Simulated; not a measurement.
## In$_{2}$O$_{3}$: 6 runs along one coordinate

System: In$_{2}$O$_{3}$ (R-3c, 10 atoms in the cell).
Method: DFT PBEsol, scalar-relativistic, plane waves, PAW, no spin polarisation.

The 6 runs differ only in the geometry, by a strain of the cell at fixed fractional positions. Against run 3, the strain is εzz = η. The structure derives from an entry of the Crystallography Open Database.

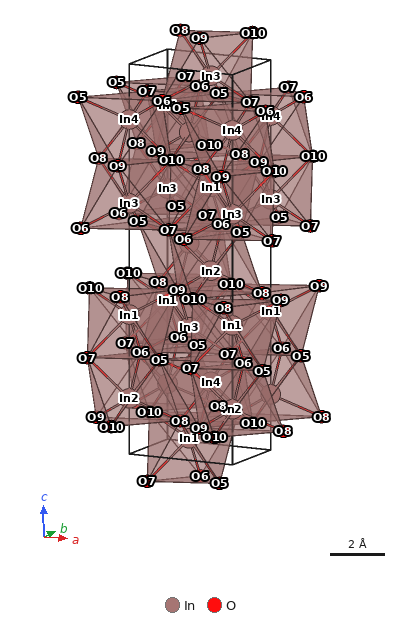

Figure 1. The structure of run 3 (polyhedral view of the cell 3 times as large as that of the calculation, set on its symmetry axes, seen slightly off an axis; polyhedra are completed across the faces of the cell; atoms are numbered from 1 in the order of the input).

## Input of run 3
```yaml
crystal:
  lattice:
    - [2.71005, 1.564648097, 4.8445282397]
    - [-2.71005, 1.564648097, 4.8445282397]
    - [0.0, -3.1292961941, 4.8445282397]
  atoms:
    - { symbol: In, position: [0.3574536553, 0.3574536553, 0.3574536553] }
    - { symbol: In, position: [0.1425463447, 0.1425463447, 0.1425463447] }
    - { symbol: In, position: [0.6425463447, 0.6425463447, 0.6425463447] }
    - { symbol: In, position: [0.8574536553, 0.8574536553, 0.8574536553] }
    - { symbol: O, position: [0.5458387896, 0.9541612104, 0.25] }
    - { symbol: O, position: [0.25, 0.5458387896, 0.9541612104] }
    - { symbol: O, position: [0.9541612104, 0.25, 0.5458387896] }
    - { symbol: O, position: [0.4541612104, 0.0458387896, 0.75] }
    - { symbol: O, position: [0.75, 0.4541612104, 0.0458387896] }
    - { symbol: O, position: [0.0458387896, 0.75, 0.4541612104] }
basis:
  ecutwfc: 520.0
kpoints:
  mp_grid: { grid: [6, 6, 6] }
hamiltonian:
  xc: pbesol
scf:
  occupations: { method: gaussian, width: 0.05 }
output:
  forces: true
  stress: true
  eigenvalues: true
```

Command:
```bash
dft run input.yaml --threads 2 --pin off --max-ram 4096MiB --backend cpu --events-out ev --progress --plain --runs-dir out
```

Lattice vectors (Å) and fractional positions of run 3:
```
   2.710050    1.564648    4.844528
  -2.710050    1.564648    4.844528
   0.000000   -3.129296    4.844528
In  0.357454  0.357454  0.357454
In  0.142546  0.142546  0.142546
In  0.642546  0.642546  0.642546
In  0.857454  0.857454  0.857454
O   0.545839  0.954161  0.250000
O   0.250000  0.545839  0.954161
O   0.954161  0.250000  0.545839
O   0.454161  0.045839  0.750000
O   0.750000  0.454161  0.045839
O   0.045839  0.750000  0.454161
```

Run 2 differs from it as follows:
```diff
-    - [2.71005, 1.564648097, 4.8445282397]
-    - [-2.71005, 1.564648097, 4.8445282397]
-    - [0.0, -3.1292961941, 4.8445282397]
+    - [2.71005, 1.564648097, 4.6830333333]
+    - [-2.71005, 1.564648097, 4.6830333333]
+    - [0.0, -3.1292961941, 4.6830333333]
```

## Results, with one run withheld

| run | strain parameter η (%) | free energy per atom, from the lowest run given (meV) | pressure (GPa) | gap on the mesh (eV) |
| --- | --- | --- | --- | --- |
| 1 | −5.0000 | 46.55 | 17.08 | 1.64 |
| 2 | −3.3336 | ? | ? | ? |
| 3 | 0.0000 | 2.18 | 6.61 | 1.35 |
| 4 | 1.6666 | 0.00 | 3.71 | 1.22 |
| 5 | 3.3331 | 3.34 | 1.07 | 1.09 |
| 6 | 5.0002 | 11.77 | −1.33 | 0.95 |

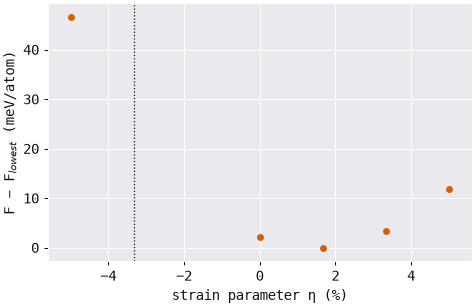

Figure 2. Free energy per atom of the runs given; the dotted line marks run 2.

Fit the runs given and predict run 2.

A cubic polynomial in the coordinate, fitted to the 5 runs given, misses them by under 0.01 meV per atom. With x = η − 1.0000, it reads F = 0.18024 − 0.95573 x + 1.0294 x² − 0.016561 x³ (meV per atom). At run 2 it gives 25.00 meV per atom, and the run itself gives 24.95. The fit has its minimum at η = 1.4695 %. The gap on the mesh goes, without turning, from 1.64 eV in run 1 to 0.95 eV in run 6; run 2 has 1.56 eV. These are gaps of this functional on this mesh, which can miss the band edges; they aren't the measured gap.

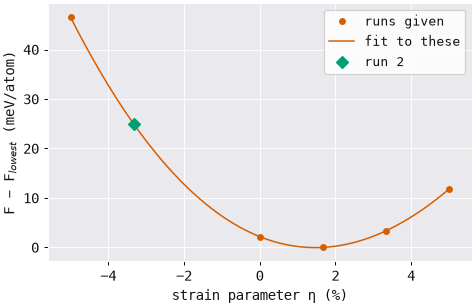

Figure 3. The fit and the withheld run.

## Output, shortened to warnings, some set-up lines, iterations and results (run 2)
```
Basis set: ecut = 520 eV, 3221 PW (Γ), exchange–correlation on 90×90×90 points (8 copies of the dense FFT grid, shifted against one another)
Symmetry: 12 space group operations
k-points: 32 of 216
Initial density: superposition of atomic densities (neutral atoms: chi_scale 0, normalization atom), corrected by the library's trained network
[...]
SCF iter   1: F=—  HF=-25467.374650 eV  |F-HF|=—  |Δ(HF+E_count)|=         —  Δρ=1.64e-2  dr2=2.57e-1  ethr=1.77e-3  ⟨swp⟩=6.5  Hψ=7586  notcnv=0  defer=16
SCF iter   2: F=—  HF=-25467.303479 eV  |F-HF|=—  |Δ(HF+E_count)|=   7.12e-2  Δρ=3.06e-3  dr2=5.03e-3  ethr=2.92e-4  ⟨swp⟩=2.0  Hψ=2631  notcnv=0  defer=153
SCF iter   3: F=—  HF=-25467.302241 eV  |F-HF|=—  |Δ(HF+E_count)|=   1.24e-3  Δρ=1.30e-3  dr2=1.15e-3  ethr=5.72e-6  ⟨swp⟩=2.4  Hψ=2723  notcnv=0  defer=89
SCF iter   4: F=—  HF=-25467.302089 eV  |F-HF|=—  |Δ(HF+E_count)|=   1.52e-4  Δρ=2.92e-4  dr2=7.93e-5  ethr=1.31e-6  ⟨swp⟩=2.2  Hψ=2194  notcnv=0  defer=89
SCF iter   5: F=—  HF=-25467.302190 eV  |F-HF|=—  |Δ(HF+E_count)|=   1.01e-4  Δρ=5.69e-5  dr2=3.29e-6  ethr=9.01e-8  ⟨swp⟩=2.5  Hψ=2458  notcnv=0  defer=89
SCF iter   6: F=—  HF=-25467.302192 eV  |F-HF|=—  |Δ(HF+E_count)|=   2.46e-6  Δρ=1.15e-5  dr2=1.30e-7  ethr=3.74e-9  ⟨swp⟩=2.9  Hψ=3359  notcnv=0  defer=89
SCF iter   7: F=-25467.302192 eV  HF=-25467.302192 eV  |F-HF|=2.23e-9  |Δ(HF+E_count)|=   2.22e-8  Δρ=1.99e-6  dr2=6.20e-9  ethr=1.14e-10  ⟨swp⟩=9.3  Hψ=6544  notcnv=0
SCF 1 converged in 7 iterations: F = -25467.302192 eV  dr2 = 6.20e-9
SCF converged after 7 iterations
Free energy (F): -25467.302192 eV
Harris-Foulkes:  -25467.302192 eV  (|F-HF|=2.23e-9)
Internal energy: -25467.302192 eV  (E = F + TS)
E sigma→0 (E₀):  -25467.302192 eV
Fermi energy:    10.539932 eV
--- Per-component energies (eV) ---
  E_band       = 104.565605
  E_kinetic    = 2043.585912
  E_local      = -5665.181822  (includes V_loc(G=0)·N_el)
  E_nonlocal   = 1783.752620
  E_hartree    = 2182.816190
  E_xc         = -1288.641594
  E_vxc        = -959.094875  (∫ρ·V_xc dr)
  E_paw        = -17276.592989  (= ΣΔE_a)
  E_vpaw       = -1464.132828  (= ΣTr[D̂ρ^β])
  E_aug_tail   = 0.004474  (compensation charges beyond the density's cutoff)
  E_ewald      = -7248.200321
  E_core_change = 1.155337  (= ΣΔE_core)
  E_smearing   = -0.000000  (= −TS)
  E_closure    = -0.000000  (closes the sum)
  Σ components = -25467.302192   (vs F -25467.302192, Δ=0.00e0)
--- Forces (eV/Å), atoms counted from 1 ---
  atom   1  In     0.00000000    -0.00000000     0.35127757
  atom   2  In    -0.00000000     0.00000000    -0.35127757
  atom   3  In    -0.00000000     0.00000000    -0.35127757
  atom   4  In     0.00000000    -0.00000000     0.35127757
  atom   5  O      0.05128144     0.00000000     0.00000000
  atom   6  O     -0.02564072     0.04441103     0.00000000
  atom   7  O     -0.02564072    -0.04441103    -0.00000000
  atom   8  O     -0.05128144    -0.00000000    -0.00000000
  atom   9  O      0.02564072    -0.04441103    -0.00000000
  atom  10  O      0.02564072     0.04441103     0.00000000
  max |Σ_I F_I| component: 1.13e-16 eV/Å
--- Stress (GPa, compression-positive) ---
       12.870395       0.000000       0.000000
        0.000000      12.870395      -0.000000
        0.000000      -0.000000      14.052966
  P = ⅓ Tr σ = 13.2646 GPa (132.646 kbar)
```

Cost: 6 timed runs behind this (PBEsol single point; inputs of 10 atoms) took 5.1 to 5.9 s of wall time each (median 5.4 s), on 2 threads of Intel Xeon Platinum 8375C (Ice Lake). The hosts were shared with other jobs. The program was a development build.
